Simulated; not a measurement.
**C5H14ClNO2Ti: one molecule under many settings**

How do the results and run time of C5H14ClNO2Ti respond when the settings are drawn wide?

Computed with an electronic-structure code, Gaussian basis. Level: the settings change from run to run.

### 1 The relaxed structure

The geometry comes from an earlier relaxation with PBE0-D4 in a triple-zeta def2 set; it is a stationary point, not always the lowest conformer.

SMILES `CC[O][Ti]([Cl])([O]C)[N](C)C`, 24 atoms, charge 0, spin multiplicity 1.

Atoms are counted from 1 here; the program's logs count them from 0.

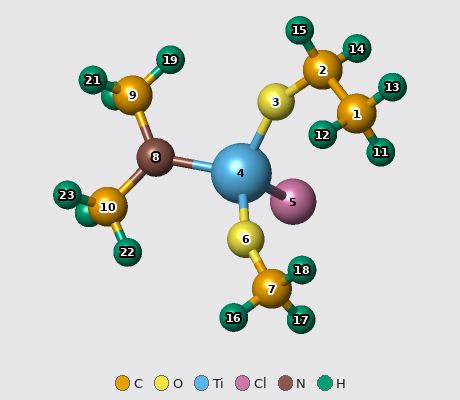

The geometry (carbon amber, oxygen yellow, titanium blue, chlorine pink, nitrogen brown, hydrogen teal); atoms are numbered from 1 in the order of the file.

### 2 HSE06/ANO-RCC-VTZP

This run has charge +1, multiplicity 2, D4 dispersion, the search for lower states set to off.

Contents of in.yaml:

```yaml
crystal:
  periodic: [false, false, false]
  atoms:
    - {symbol: C, position_ang: [-2.115450, -2.188647, -0.970348]}
    - {symbol: C, position_ang: [-0.666501, -2.563128, -0.748938]}
    - {symbol: O, position_ang: [0.127993, -1.446044, -0.481262]}
    - {symbol: Ti, position_ang: [0.400824, 0.306338, -0.502783]}
    - {symbol: Cl, position_ang: [1.209577, 0.868491, -2.526660]}
    - {symbol: O, position_ang: [-1.043515, 1.289549, -0.234598]}
    - {symbol: C, position_ang: [-2.280151, 1.877721, -0.466858]}
    - {symbol: N, position_ang: [1.671884, 0.723990, 0.797832]}
    - {symbol: C, position_ang: [2.693330, -0.199776, 1.222106]}
    - {symbol: C, position_ang: [1.783810, 2.027279, 1.401539]}
    - {symbol: H, position_ang: [-2.212666, -1.516567, -1.826535]}
    - {symbol: H, position_ang: [-2.522532, -1.688853, -0.088211]}
    - {symbol: H, position_ang: [-2.714114, -3.081389, -1.166967]}
    - {symbol: H, position_ang: [-0.263327, -3.069067, -1.634338]}
    - {symbol: H, position_ang: [-0.576873, -3.258626, 0.094270]}
    - {symbol: H, position_ang: [-2.497749, 2.611837, 0.315607]}
    - {symbol: H, position_ang: [-2.281866, 2.387775, -1.435625]}
    - {symbol: H, position_ang: [-3.074344, 1.123561, -0.466415]}
    - {symbol: H, position_ang: [2.549816, -1.174924, 0.753550]}
    - {symbol: H, position_ang: [3.693982, 0.163846, 0.951480]}
    - {symbol: H, position_ang: [2.671055, -0.338979, 2.312119]}
    - {symbol: H, position_ang: [0.978062, 2.680686, 1.062325]}
    - {symbol: H, position_ang: [1.730035, 1.960941, 2.497313]}
    - {symbol: H, position_ang: [2.738729, 2.503964, 1.141397]}
basis:
  gaussian: {orbitals: ANO-RCC-VTZP}
total_charge: 1
magnetization: {spin_polarized: true, initial_magnetization: 1}
hamiltonian: {xc: {name: HSE06}, dispersion: d4}
scf: {lower_state_search: off}
output: {forces: true}
```

Launch:

```console
$ dft run in.yaml --threads 4 --pin off --events-out ev --progress --plain --max-ram 66560MiB --backend cuda --devices 0, --max-vram 37GiB
```

Standard output (excerpt; [...] marks lines left out):

```text
Functional definition: HSE06
  name "HSE06"
  cite "Heyd, Scuseria & Ernzerhof, J. Chem. Phys. 118, 8207 (2003) doi:10.1063/1.1564060"
  cite "Krukau, Vydrov, Izmaylov & Scuseria, J. Chem. Phys. 125, 224106 (2006) doi:10.1063/1.2404663"
  cite "Heyd & Scuseria, J. Chem. Phys. 120, 7274 (2004) doi:10.1063/1.1668634"
  cite "Ernzerhof & Perdew, J. Chem. Phys. 109, 3313 (1998) doi:10.1063/1.476928"
  cite "Perdew, Burke & Ernzerhof, Phys. Rev. Lett. 77, 3865 (1996) doi:10.1103/PhysRevLett.77.3865"
  parent pbe
[...]
  # The whole range is PBE's own exchange, as in plane waves. The composition of these papers is wPBEh.
[...]
3585 factors; their error is unknown
246 factors; integrals over basis functions are off by at most 7.1e-7 eV
[...]
mean field -46778.44261466 eV, -1719.0760585215 hartree, gradient 7.7e-6 eV, S^2 0.759295; 0 other end points of the search recorded, 0 dependent functions left out
[...]
reference -46778.44270696 eV, -1719.0760619135 hartree; 53, 52 occupied and 476, 477 virtual orbitals, 3585 factors
Total energy: -46778.93711955 eV, -1719.0942312411 hartree
Relativity: scalar
Atom 0 at    -2.115450    -2.188647    -0.970348 Å, force    -0.003659     0.138515     0.044029 eV/Å
Atom 1 at    -0.666501    -2.563128    -0.748938 Å, force    -0.425209    -0.653740    -0.184643 eV/Å
Atom 2 at     0.127993    -1.446044    -0.481262 Å, force     0.441371     1.529792     0.244137 eV/Å
[...]
Atom 9 at     1.783810     2.027279     1.401539 Å, force    -0.443096     0.424150    -0.174780 eV/Å
Atom 10 at    -2.212666    -1.516567    -1.826535 Å, force    -0.009626    -0.050701    -0.011411 eV/Å
Atom 11 at    -2.522532    -1.688853    -0.088211 Å, force    -0.021193    -0.053122    -0.009684 eV/Å
Atom 12 at    -2.714114    -3.081389    -1.166967 Å, force     0.082696     0.058075     0.019600 eV/Å
Atom 13 at    -0.263327    -3.069067    -1.634338 Å, force     0.055138     0.096484     0.088651 eV/Å
Atom 14 at    -0.576873    -3.258626     0.094270 Å, force     0.063374     0.110683    -0.022608 eV/Å
Atom 15 at    -2.497749     2.611837     0.315607 Å, force     0.088655    -0.076266    -0.022420 eV/Å
Atom 16 at    -2.281866     2.387775    -1.435625 Å, force     0.077415    -0.042622     0.080373 eV/Å
Atom 17 at    -3.074344     1.123561    -0.466415 Å, force     0.124864     0.023354     0.038663 eV/Å
Atom 18 at     2.549816    -1.174924     0.753550 Å, force    -0.032259     0.086260     0.009986 eV/Å
Atom 19 at     3.693982     0.163846     0.951480 Å, force    -0.122449     0.184923     0.065364 eV/Å
Atom 20 at     2.671055    -0.338979     2.312119 Å, force    -0.046447     0.198819    -0.072265 eV/Å
Atom 21 at     0.978062     2.680686     1.062325 Å, force     0.042813    -0.088588    -0.000560 eV/Å
Atom 22 at     1.730035     1.960941     2.497313 Å, force     0.100662    -0.162413    -0.103069 eV/Å
Atom 23 at     2.738729     2.503964     1.141397 Å, force     0.042212    -0.225204     0.032243 eV/Å
Dipole moment:     0.358188     0.179190     1.168520 e Å
Checks for a lower state left out: stability, starts, cluster_reference, orbital_swaps, neighbouring_geometries, increment
```

It took 29 s on 1 × H100 (card shared with other runs) with 4 threads, shared host; peak host memory 2.5 GiB.

Largest force 5.014 eV/Å, ⟨S²⟩ 0.759.

### 3 wB97X-V/def2-mTZVPP

This run has atoms shaken by 0.03 Å, relativity set to none.

Contents of in.yaml:

```yaml
crystal:
  periodic: [false, false, false]
  atoms:
    - {symbol: C, position_ang: [-2.072018, -2.176688, -0.956450]}
    - {symbol: C, position_ang: [-0.615041, -2.530316, -0.751786]}
    - {symbol: O, position_ang: [0.125324, -1.431971, -0.481637]}
    - {symbol: Ti, position_ang: [0.407614, 0.296844, -0.497194]}
    - {symbol: Cl, position_ang: [1.154252, 0.836080, -2.482239]}
    - {symbol: O, position_ang: [-1.051515, 1.286904, -0.227425]}
    - {symbol: C, position_ang: [-2.229271, 1.904331, -0.475441]}
    - {symbol: N, position_ang: [1.623489, 0.717373, 0.760908]}
    - {symbol: C, position_ang: [2.740916, -0.211352, 1.284665]}
    - {symbol: C, position_ang: [1.817163, 2.021397, 1.449467]}
    - {symbol: H, position_ang: [-2.216850, -1.549434, -1.839526]}
    - {symbol: H, position_ang: [-2.522119, -1.659969, -0.081732]}
    - {symbol: H, position_ang: [-2.819542, -3.075939, -1.242852]}
    - {symbol: H, position_ang: [-0.288170, -3.084729, -1.620547]}
    - {symbol: H, position_ang: [-0.586375, -3.305440, 0.067081]}
    - {symbol: H, position_ang: [-2.473906, 2.585387, 0.306693]}
    - {symbol: H, position_ang: [-2.305510, 2.395091, -1.410876]}
    - {symbol: H, position_ang: [-3.028604, 1.115209, -0.521857]}
    - {symbol: H, position_ang: [2.540823, -1.176738, 0.778701]}
    - {symbol: H, position_ang: [3.688550, 0.193612, 0.969390]}
    - {symbol: H, position_ang: [2.644896, -0.323554, 2.308283]}
    - {symbol: H, position_ang: [0.909620, 2.715116, 1.031274]}
    - {symbol: H, position_ang: [1.726490, 1.978027, 2.493579]}
    - {symbol: H, position_ang: [2.731879, 2.472139, 1.094192]}
basis:
  gaussian: {orbitals: def2-mTZVPP}
hamiltonian: {xc: {name: wB97X-V}, pseudopotentials: {relativity: none}}
output: {forces: true}
```

Launch:

```console
$ dft run in.yaml --threads 4 --pin off --events-out ev --progress --plain --max-ram 66560MiB --backend cpu
```

Standard output (excerpt; [...] marks lines left out):

```text
Functional definition: wB97X-V
  name "wB97X-V"
  cite "Mardirossian & Head-Gordon, Phys. Chem. Chem. Phys. 16, 9904 (2014) doi:10.1039/C3CP54374A"
  cite "Becke, J. Chem. Phys. 107, 8554 (1997) doi:10.1063/1.475007"
  cite "Vydrov & Van Voorhis, J. Chem. Phys. 133, 244103 (2010) doi:10.1063/1.3521275"
[...]
      + integral(e_c_pw_opposite_spin*poly(b97_u_opposite, cos0, cos1)) + vv10(b, c)
2774 factors; integrals over basis functions are off by at most 1.4e-3 eV
659 factors; integrals over basis functions are off by at most 7.2e-6 eV
[...]
mean field -46634.96232430 eV, -1713.8032551053 hartree, gradient 5.9e-5 eV, S^2 0.000000; 0 other end points of the search recorded, 0 dependent functions left out
[...]
reference -46634.96232160 eV, -1713.8032550061 hartree; 53, 53 occupied and 244, 244 virtual orbitals, 2774 factors
Total energy: -46634.96232160 eV, -1713.8032550061 hartree
[...]
Atom 14 at    -0.586375    -3.305440     0.067081 Å, force     0.339577     0.835169    -0.238915 eV/Å
Atom 15 at    -2.473906     2.585387     0.306693 Å, force    -0.274289     0.769246     0.797702 eV/Å
Atom 16 at    -2.305510     2.395091    -1.410876 Å, force     0.461191     0.786864    -1.259559 eV/Å
Atom 17 at    -3.028604     1.115209    -0.521857 Å, force     0.234862     0.599544     0.218792 eV/Å
Atom 18 at     2.540823    -1.176738     0.778701 Å, force     0.519496     0.201232     0.399506 eV/Å
Atom 19 at     3.688550     0.193612     0.969390 Å, force     0.565267     0.111377     0.022871 eV/Å
Atom 20 at     2.644896    -0.323554     2.308283 Å, force    -0.057913    -0.156877     2.330636 eV/Å
Atom 21 at     0.909620     2.715116     1.031274 Å, force     2.184687    -1.294153     1.207124 eV/Å
Atom 22 at     1.726490     1.978027     2.493579 Å, force     0.056016    -0.285448     1.680981 eV/Å
Atom 23 at     2.731879     2.472139     1.094192 Å, force     0.539488     0.267773     0.170991 eV/Å
Dipole moment:    -0.180891    -0.131416     0.615061 e Å
```

Run time: 38 s. Hardware: 4 threads, shared host; peak memory 1.9 GiB.

Largest force 5.479 eV/Å, dipole 3.14 D.

### 4 B3LYP/cc-pVDZ

This run has high accuracy.

Contents of in.yaml:

```yaml
crystal:
  periodic: [false, false, false]
  atoms:
    - {symbol: C, position_ang: [-2.115450, -2.188647, -0.970348]}
    - {symbol: C, position_ang: [-0.666501, -2.563128, -0.748938]}
    - {symbol: O, position_ang: [0.127993, -1.446044, -0.481262]}
    - {symbol: Ti, position_ang: [0.400824, 0.306338, -0.502783]}
    - {symbol: Cl, position_ang: [1.209577, 0.868491, -2.526660]}
    - {symbol: O, position_ang: [-1.043515, 1.289549, -0.234598]}
    - {symbol: C, position_ang: [-2.280151, 1.877721, -0.466858]}
    - {symbol: N, position_ang: [1.671884, 0.723990, 0.797832]}
    - {symbol: C, position_ang: [2.693330, -0.199776, 1.222106]}
    - {symbol: C, position_ang: [1.783810, 2.027279, 1.401539]}
    - {symbol: H, position_ang: [-2.212666, -1.516567, -1.826535]}
    - {symbol: H, position_ang: [-2.522532, -1.688853, -0.088211]}
    - {symbol: H, position_ang: [-2.714114, -3.081389, -1.166967]}
    - {symbol: H, position_ang: [-0.263327, -3.069067, -1.634338]}
    - {symbol: H, position_ang: [-0.576873, -3.258626, 0.094270]}
    - {symbol: H, position_ang: [-2.497749, 2.611837, 0.315607]}
    - {symbol: H, position_ang: [-2.281866, 2.387775, -1.435625]}
    - {symbol: H, position_ang: [-3.074344, 1.123561, -0.466415]}
    - {symbol: H, position_ang: [2.549816, -1.174924, 0.753550]}
    - {symbol: H, position_ang: [3.693982, 0.163846, 0.951480]}
    - {symbol: H, position_ang: [2.671055, -0.338979, 2.312119]}
    - {symbol: H, position_ang: [0.978062, 2.680686, 1.062325]}
    - {symbol: H, position_ang: [1.730035, 1.960941, 2.497313]}
    - {symbol: H, position_ang: [2.738729, 2.503964, 1.141397]}
basis:
  gaussian: {orbitals: cc-pVDZ}
hamiltonian: {xc: {name: B3LYP}}
accuracy: high
```

The command is unchanged.

Standard output (excerpt; [...] marks lines left out):

```text
Functional definition: B3LYP
  name "B3LYP"
  cite "Stephens, Devlin, Chabalowski & Frisch, J. Phys. Chem. 98, 11623 (1994) doi:10.1021/j100096a001"
  cite "Becke, Phys. Rev. A 38, 3098 (1988) doi:10.1103/PhysRevA.38.3098"
  cite "Lee, Yang & Parr, Phys. Rev. B 37, 785 (1988) doi:10.1103/PhysRevB.37.785"
  cite "Vosko, Wilk & Nusair, Can. J. Phys. 58, 1200 (1980) doi:10.1139/p80-159"
[...]
6126 factors; integrals over basis functions are off by at most 2.3e-8 eV
[...]
mean field -46643.17240829 eV, -1714.1049701270 hartree, gradient 2.7e-8 eV, S^2 0.000000; 0 other end points of the search recorded, 0 dependent functions left out
reference -46643.17247789 eV, -1714.1049726848 hartree; 53, 53 occupied and 190, 190 virtual orbitals, 6126 factors
Total energy: -46643.17247789 eV, -1714.1049726848 hartree
```

Wall time 38 s (4 threads, shared host); peak memory 2.7 GiB.

### 5 wB97X-V/def2-TZVP

This run has charge +1, multiplicity 2, restricted open-shell orbitals, atoms shaken by 0.08 Å.

Contents of in.yaml:

```yaml
crystal:
  periodic: [false, false, false]
  atoms:
    - {symbol: C, position_ang: [-2.116471, -2.186808, -1.010647]}
    - {symbol: C, position_ang: [-0.724007, -2.662172, -0.851787]}
    - {symbol: O, position_ang: [0.148203, -1.563848, -0.398735]}
    - {symbol: Ti, position_ang: [0.428181, 0.485685, -0.381748]}
    - {symbol: Cl, position_ang: [1.206675, 0.936306, -2.386857]}
    - {symbol: O, position_ang: [-1.057272, 1.283672, -0.304978]}
    - {symbol: C, position_ang: [-2.286910, 1.860233, -0.396478]}
    - {symbol: N, position_ang: [1.728752, 0.746210, 0.657359]}
    - {symbol: C, position_ang: [2.824054, -0.278488, 1.292971]}
    - {symbol: C, position_ang: [1.674268, 1.958431, 1.322335]}
    - {symbol: H, position_ang: [-2.163317, -1.450473, -1.864619]}
    - {symbol: H, position_ang: [-2.550999, -1.834077, -0.192790]}
    - {symbol: H, position_ang: [-2.810125, -3.074046, -1.251526]}
    - {symbol: H, position_ang: [-0.257874, -2.948518, -1.663584]}
    - {symbol: H, position_ang: [-0.603320, -3.066380, 0.184191]}
    - {symbol: H, position_ang: [-2.546903, 2.714427, 0.503336]}
    - {symbol: H, position_ang: [-2.263998, 2.524810, -1.443009]}
    - {symbol: H, position_ang: [-3.041354, 1.111815, -0.464883]}
    - {symbol: H, position_ang: [2.462435, -1.227729, 0.710713]}
    - {symbol: H, position_ang: [3.636803, 0.230779, 1.038380]}
    - {symbol: H, position_ang: [2.754307, -0.502049, 2.271923]}
    - {symbol: H, position_ang: [0.990077, 2.656648, 0.959830]}
    - {symbol: H, position_ang: [1.804906, 2.026262, 2.487008]}
    - {symbol: H, position_ang: [2.870828, 2.468612, 1.067958]}
basis:
  gaussian: {orbitals: def2-TZVP}
total_charge: 1
magnetization: {spin_polarized: false, initial_magnetization: 1}
hamiltonian: {xc: {name: wB97X-V}}
```

Launch:

```console
$ dft run in.yaml --threads 4 --pin off --events-out ev --progress --plain --max-ram 66560MiB --backend cuda --devices 0, --max-vram 37GiB
```

Standard output (excerpt; [...] marks lines left out):

```text
Functional definition: wB97X-V
  name "wB97X-V"
  cite "Mardirossian & Head-Gordon, Phys. Chem. Chem. Phys. 16, 9904 (2014) doi:10.1039/C3CP54374A"
  cite "Becke, J. Chem. Phys. 107, 8554 (1997) doi:10.1063/1.475007"
  cite "Vydrov & Van Voorhis, J. Chem. Phys. 133, 244103 (2010) doi:10.1063/1.3521275"
[...]
      + integral(e_c_pw_opposite_spin*poly(b97_u_opposite, cos0, cos1)) + vv10(b, c)
2699 factors; their error is unknown
700 factors; integrals over basis functions are off by at most 9.4e-6 eV
[...]
mean field -46622.76956830 eV, -1713.3551795869 hartree, gradient 1.7e-5 eV, S^2 0.750000; 2 other end points of the search recorded, 0 dependent functions left out
reference -46622.76956516 eV, -1713.3551794713 hartree; 53, 52 occupied and 361, 362 virtual orbitals, 2699 factors
Total energy: -46622.76956516 eV, -1713.3551794713 hartree
```

It took 36 s on 1 × H100 (card shared with other runs) with 4 threads, shared host; peak host memory 1.4 GiB.

### 6 PBE/def2-TZVPP

This run has charge -1, multiplicity 2, a point charge of 0.50 e beside it.

Contents of in.yaml:

```yaml
crystal:
  periodic: [false, false, false]
  atoms:
    - {symbol: C, position_ang: [-2.115450, -2.188647, -0.970348]}
    - {symbol: C, position_ang: [-0.666501, -2.563128, -0.748938]}
    - {symbol: O, position_ang: [0.127993, -1.446044, -0.481262]}
    - {symbol: Ti, position_ang: [0.400824, 0.306338, -0.502783]}
    - {symbol: Cl, position_ang: [1.209577, 0.868491, -2.526660]}
    - {symbol: O, position_ang: [-1.043515, 1.289549, -0.234598]}
    - {symbol: C, position_ang: [-2.280151, 1.877721, -0.466858]}
    - {symbol: N, position_ang: [1.671884, 0.723990, 0.797832]}
    - {symbol: C, position_ang: [2.693330, -0.199776, 1.222106]}
    - {symbol: C, position_ang: [1.783810, 2.027279, 1.401539]}
    - {symbol: H, position_ang: [-2.212666, -1.516567, -1.826535]}
    - {symbol: H, position_ang: [-2.522532, -1.688853, -0.088211]}
    - {symbol: H, position_ang: [-2.714114, -3.081389, -1.166967]}
    - {symbol: H, position_ang: [-0.263327, -3.069067, -1.634338]}
    - {symbol: H, position_ang: [-0.576873, -3.258626, 0.094270]}
    - {symbol: H, position_ang: [-2.497749, 2.611837, 0.315607]}
    - {symbol: H, position_ang: [-2.281866, 2.387775, -1.435625]}
    - {symbol: H, position_ang: [-3.074344, 1.123561, -0.466415]}
    - {symbol: H, position_ang: [2.549816, -1.174924, 0.753550]}
    - {symbol: H, position_ang: [3.693982, 0.163846, 0.951480]}
    - {symbol: H, position_ang: [2.671055, -0.338979, 2.312119]}
    - {symbol: H, position_ang: [0.978062, 2.680686, 1.062325]}
    - {symbol: H, position_ang: [1.730035, 1.960941, 2.497313]}
    - {symbol: H, position_ang: [2.738729, 2.503964, 1.141397]}
basis:
  gaussian: {orbitals: def2-TZVPP, point_charges: [{charge: 0.50, position_ang: [8.576, -0.388, -0.656]}]}
total_charge: -1
magnetization: {spin_polarized: true, initial_magnetization: 1}
hamiltonian: {xc: {name: PBE}}
```

Launched as before.

Standard output:

```text
Functional definition: PBE
  name "PBE"
  cite "Perdew, Burke & Ernzerhof, Phys. Rev. Lett. 77, 3865 (1996) doi:10.1103/PhysRevLett.77.3865"
  parent pbe
  parameter kappa = 0.804
  parameter beta = 0.06672455060314922
  exchange = pbe_x(kappa = kappa, mu = beta*pi^2/3)
  correlation = pbe_c(beta = beta)
2909 factors; their error is unknown
mean field evaluation 1: about -46596.6106 eV, gradient 7.5e1 eV
mean field evaluation 2: about -46419.9231 eV, gradient 1.9e2 eV
mean field evaluation 4: about -46612.5822 eV, gradient 4.4e1 eV
mean field evaluation 8: about -46621.5310 eV, gradient 7.4e0 eV
mean field evaluation 16: about -46621.7839 eV, gradient 1.5e-1 eV
mean field evaluation 32: about -46621.5811 eV, gradient 5.5e0 eV
mean field evaluation 64: about -46620.6314 eV, gradient 3.0e0 eV
mean field -46621.72050655 eV, -1713.3166272787 hartree, gradient 1.8e-5 eV, S^2 0.752617; 10 other end points of the search recorded, 0 dependent functions left out
reference -46621.72059722 eV, -1713.3166306107 hartree; 54, 53 occupied and 496, 497 virtual orbitals, 2909 factors
Total energy: -46621.72059722 eV, -1713.3166306107 hartree
```

Wall time 43 s (1 × H100 (card shared with other runs) with 4 threads, shared host); peak host memory 1.4 GiB.

⟨S²⟩ 0.753.

### 7 PBEsol/x2c-TZVPPall

This run has relativity set to none.

in.yaml: that of step 6 with these lines changed.

```diff
@@ -28,5 +28,4 @@
 basis:
-  gaussian: {orbitals: def2-TZVPP, point_charges: [{charge: 0.50, position_ang: [8.576, -0.388, -0.656]}]}
-total_charge: -1
-magnetization: {spin_polarized: true, initial_magnetization: 1}
-hamiltonian: {xc: {name: PBE}}
+  gaussian: {orbitals: x2c-TZVPPall}
+hamiltonian: {xc: {name: PBEsol}, pseudopotentials: {relativity: none}}
+output: {forces: true}
```

Launched as before.

Standard output (excerpt; [...] marks lines left out):

```text
Functional definition: PBEsol
  name "PBEsol"
  cite "Perdew et al., Phys. Rev. Lett. 100, 136406 (2008) doi:10.1103/PhysRevLett.100.136406"
  cite "Perdew, Burke & Ernzerhof, Phys. Rev. Lett. 77, 3865 (1996) doi:10.1103/PhysRevLett.77.3865"
  parent pbesol
[...]
2913 factors; their error is unknown
[...]
mean field -46496.13982581 eV, -1708.7016223832 hartree, gradient 2.5e-5 eV, S^2 0.000000; 0 other end points of the search recorded, 0 dependent functions left out
[...]
reference -46496.13989585 eV, -1708.7016249570 hartree; 53, 53 occupied and 497, 497 virtual orbitals, 2913 factors
WARN: the results are in doubt because the basis set is contracted for relativity, which is off
Total energy: -46496.13989585 eV, -1708.7016249570 hartree
Atom 0 at    -2.115450    -2.188647    -0.970348 Å, force     0.218593    -0.076779     0.028986 eV/Å
[...]
Atom 15 at    -2.497749     2.611837     0.315607 Å, force    -0.087103     0.233851     0.233146 eV/Å
Atom 16 at    -2.281866     2.387775    -1.435625 Å, force    -0.011122     0.161697    -0.296420 eV/Å
Atom 17 at    -3.074344     1.123561    -0.466415 Å, force    -0.258664    -0.218395    -0.002959 eV/Å
Atom 18 at     2.549816    -1.174924     0.753550 Å, force    -0.048664    -0.295216    -0.148120 eV/Å
Atom 19 at     3.693982     0.163846     0.951480 Å, force     0.303634     0.108466    -0.073947 eV/Å
Atom 20 at     2.671055    -0.338979     2.312119 Å, force     0.003565    -0.035928     0.335636 eV/Å
Atom 21 at     0.978062     2.680686     1.062325 Å, force    -0.245362     0.193566    -0.107752 eV/Å
Atom 22 at     1.730035     1.960941     2.497313 Å, force    -0.003579    -0.017071     0.337085 eV/Å
Atom 23 at     2.738729     2.503964     1.141397 Å, force     0.289095     0.144685    -0.070992 eV/Å
Dipole moment:    -0.425696    -0.176920     0.542122 e Å
In doubt: the basis set is contracted for relativity, which is off
```

Wall time 8 s (1 × H100 (card shared with other runs) with 4 threads, shared host); peak host memory 1.1 GiB.

Largest force 0.349 eV/Å, dipole 3.42 D. The log holds a warning on this run.

(Continued in part 2 of 2.)

Hardware used for the timed runs behind this: 4 threads (processor not recorded), plus one NVIDIA H100 GPU for 4 of the runs. Some GPUs were shared, and the program was a development build.
